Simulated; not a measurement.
# ScS (Fm-3m): phonons along a line and the smearing, part 2 of 2

Wanted: frequencies of ScS (Fm-3m) solved wavevector by wavevector at several smearings.

DFT PBEsol, scalar-relativistic, plane waves, PAW; PAW set soft_1.

So far. Step 4 (Wavevectors along a line: Fermi–Dirac smearing of 0.25 …): Against step 3 (now smearing width 0.25 eV), the free energy moves by -43.9 meV an atom. Step 5 (Phonons along a line: Fermi–Dirac smearing of 0.04 eV): Against step 3 (now smearing width 0.04 eV), the free energy moves by +6.9 meV an atom. The relaxed cell has a = 5.147 Å (conventional setting).

### Step 6. Phonons along a line: Methfessel–Paxton smearing of 0.2 eV

The smearing blurs the Fermi surface that screens the phonons; a Methfessel–Paxton width blurs it less than a thermal one.

File input.yaml:

```yaml
crystal:
  lattice:
    - [0.0, 2.573264095, 2.573264095]
    - [2.573264095, 0.0, 2.573264095]
    - [2.573264095, 2.573264095, 0.0]
  atoms:
    - { symbol: Sc, position: [0.5, 0.5, 0.5] }
    - { symbol: S, position: [0.0, 0.0, 0.0] }
kpoints:
  mp_grid: { grid: [16, 16, 16] }
hamiltonian:
  xc: pbesol
  pseudopotentials: { kind: paw, paw: { folder: soft_1 }, xc_functional: pbe }
scf:
  occupations: { method: methfessel_paxton, width: 0.2 }
output:
  eigenvalues: true
phonons:
  method: dfpt
  qpoints:
    - [0, 0, 0]
    - [0.0625, 0.0, 0.0625]
    - [0.1875, 0.0, 0.1875]
    - [0.3125, 0.0, 0.3125]
    - [0.4375, 0.0, 0.4375]
```

Launch:

```sh
> dft run input.yaml --threads 4 --pin off --max-ram 12288MiB --backend cpu --events-out ev --progress --plain --runs-dir out
```

Numbers of over 12 decimals in the logs are rounded to 6 here.

Log:

```text
[...]
Crystal: 2 atoms, lattice volume = 34.079 Å³
Basis set: ecut = 420 eV, 645 PW (Γ), exchange–correlation on 50×50×50 points (8 copies of the dense FFT grid, shifted against one another)
Bands: 13, of which v1, the nominal top of the filled ones, is band 9 counted from 1 (8 counted from 0)
Symmetry: 48 space group operations
k-points: 145 of 4096
[...]
SCF iter   1: F=—  HF=-3000.384435 eV  |F-HF|=—  |Δ(HF+E_count)|=         —  Δρ=3.09e-2  dr2=3.94e-1  ethr=3.10e-3  ⟨swp⟩=6.0  Hψ=24646  notcnv=0
[...]
SCF iter   8: F=-3000.282621 eV  HF=-3000.282621 eV  |F-HF|=3.18e-12  |Δ(HF+E_count)|=  1.41e-11  S|Δr|=    0.00e0  Δρ=7.41e-8  dr2=2.34e-12  ethr=1.00e-12  ⟨swp⟩=10.7  Hψ=12064  notcnv=0
[...]
SCF 1 converged in 8 iterations: F = -3000.282621 eV  dr2 = 2.34e-12
[...]
SCF converged after 8 iterations
Stability not checked: this state was not tested for a lower state beside it, because cold or Methfessel-Paxton smearing, or corrected tetrahedra, fill the levels in a way that the test cannot read (fill_not_monotonic; see scf.lower_state_search)
Free energy (F): -3000.282621 eV
[...]
Internal energy: -3000.282928 eV  (E = F + TS)
E sigma→0 (E₀):  -3000.282698 eV
Entropy (-TS):   0.000307 eV (0.153 meV/atom)
Fermi energy:    12.436930 eV
[...]
--- Band table (eV; the first three rows and the last of 145) ---
  k-point 0: bands = [... 5 lower, 9.4901, 9.4901, 9.4901, 12.0805, 12.0805, 12.0805, 12.6071, 12.6071, ... 4 higher]
  k-point 1: bands = [... 5 lower, 9.1845, 9.3347, 9.3347, 12.1599, 12.1599, 12.1807, 12.8038, 12.8038, ... 4 higher]
  k-point 2: bands = [... 5 lower, 8.4702, 8.9728, 8.9728, 12.3517, 12.3517, 12.3636, 13.3295, 13.3295, ... 4 higher]
  k-point 144: bands = [... 5 lower, 6.6214, 6.6214, 6.9815, 13.2386, 13.2386, 14.4047, 14.8217, 14.8647, ... 4 higher]
[...]
ASR residual: 5.856e-5 → 0.000e0 eV/Å²; symmetrization residual: 4.891e-7 eV/Å²
  ASR residual per site (eV/Å²): 3.76e-5 5.86e-5
  Γ frequencies (cm⁻¹): 0.00 0.00 0.00 326.14 326.14 326.14
[...]
--- Phonons (arbitrary-q DFPT): 5 explicit q-points ---
[...]
```

Elapsed: 3 min, on 4 threads of Arm Neoverse V1, shared host; peak memory 1.6 GiB; 12 min of CPU time.

Each wavevector solved by linear response. Frequency against |q| along the line:

```csv
|q| along the line (Å⁻¹),mode 1 = mode 2 (cm⁻¹),mode 3 (cm⁻¹),mode 4 (cm⁻¹),mode 5 (cm⁻¹),mode 6 (cm⁻¹)
0.000,0,0,326,326,326
0.153,25,67.2,324,327,327
0.458,72.6,168,303,329,329
0.763,105,157,312,326,326
1.068,115,127,326,326,335
```

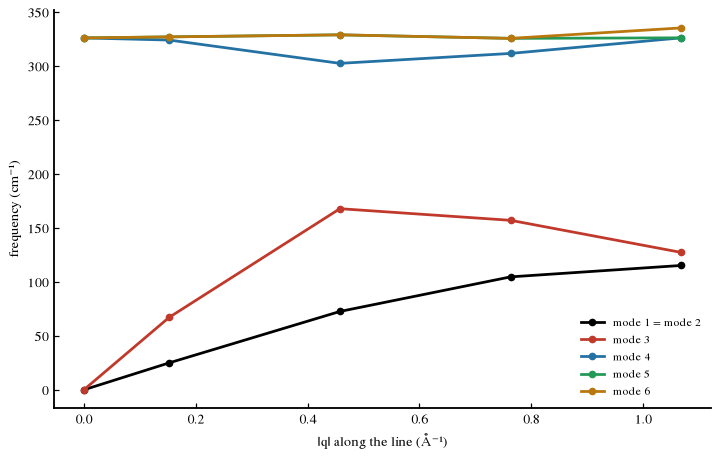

Frequency, plotted against |q| along the line.

Against step 3 (now occupations Methfessel-Paxton and smearing width 0.2 eV), the free energy moves by +8.2 meV an atom.

### Step 7. Smearing and the soft branch

The lowest frequency by |q| along the line:

```
|q| along the line (Å⁻¹)  fermi dirac 0.1 eV, k 16x16x16 (cm⁻¹)  fermi dirac 0.25 eV, k 16x16x16 (cm⁻¹)  fermi dirac 0.04 eV, k 16x16x16 (cm⁻¹)  methfessel paxton 0.2 eV, k 16x16x16 (cm⁻¹)
                   0.000                                      0                                       0                                       0                                            0
                   0.153                                   25.2                                    25.7                                    25.0                                           25
                   0.458                                   72.5                                    72.3                                    72.7                                         72.6
                   0.763                                    104                                     102                                     104                                          105
                   1.068                                    114                                     110                                     115                                          115
```

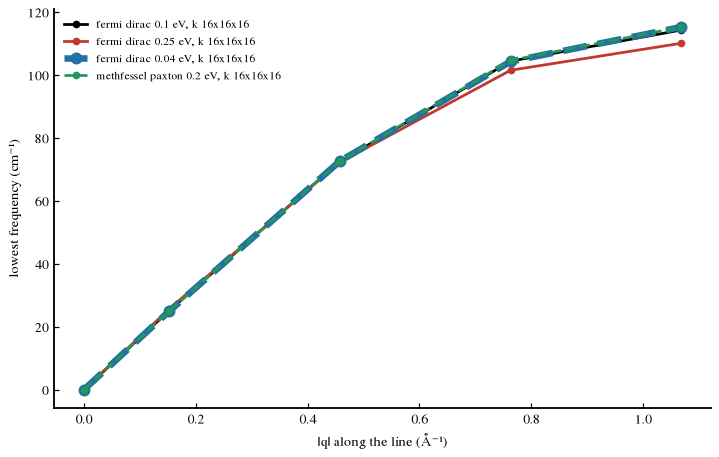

Lowest frequency, plotted against |q| along the line.

### Step 8. What came out

```
phonon run of the rows without a label of their own              : PBEsol, k 16×16×16
lowest branch at the last solved point, Fermi–Dirac 0.1 eV       : 114 cm⁻¹ at |q| = 1.07 Å⁻¹
lowest branch at the last solved point, Fermi–Dirac 0.25 eV      : 110 cm⁻¹ at |q| = 1.07 Å⁻¹
lowest branch at the last solved point, Fermi–Dirac 0.04 eV      : 115 cm⁻¹ at |q| = 1.07 Å⁻¹
lowest branch at the last solved point, Methfessel–Paxton 0.2 eV : 115 cm⁻¹ at |q| = 1.07 Å⁻¹
```

What this shows: No branch softens by more than 4 % of the top frequency as the smearing narrows, so no anomaly that hangs on the smearing shows at these points. The line holds 5 wavevectors, so a narrow dip between them would be missed. Between Fermi–Dirac 0.25 eV and Fermi–Dirac 0.04 eV the largest change, with modes counted by rank of frequency, is in mode 3 at |q| = 1.07 Å⁻¹, from 118 to 126 cm⁻¹. Where branches cross, a count by rank can hide a softening. At the narrowest width the k mesh may not resolve the Fermi surface, so part of the change can be mesh noise. The PAW files were made for PBE; under other functionals the run regenerates their frozen core.

[Logs are printed without paths, hosts, clocks, repeated set-up lines and the standing remarks that a program may print on its own settings, such as how far it seeks lower states.]

[Hosts, paths, dates, database ids (printed as entryN), source tags and the programs' standing remarks are cut or masked in the printed files.]
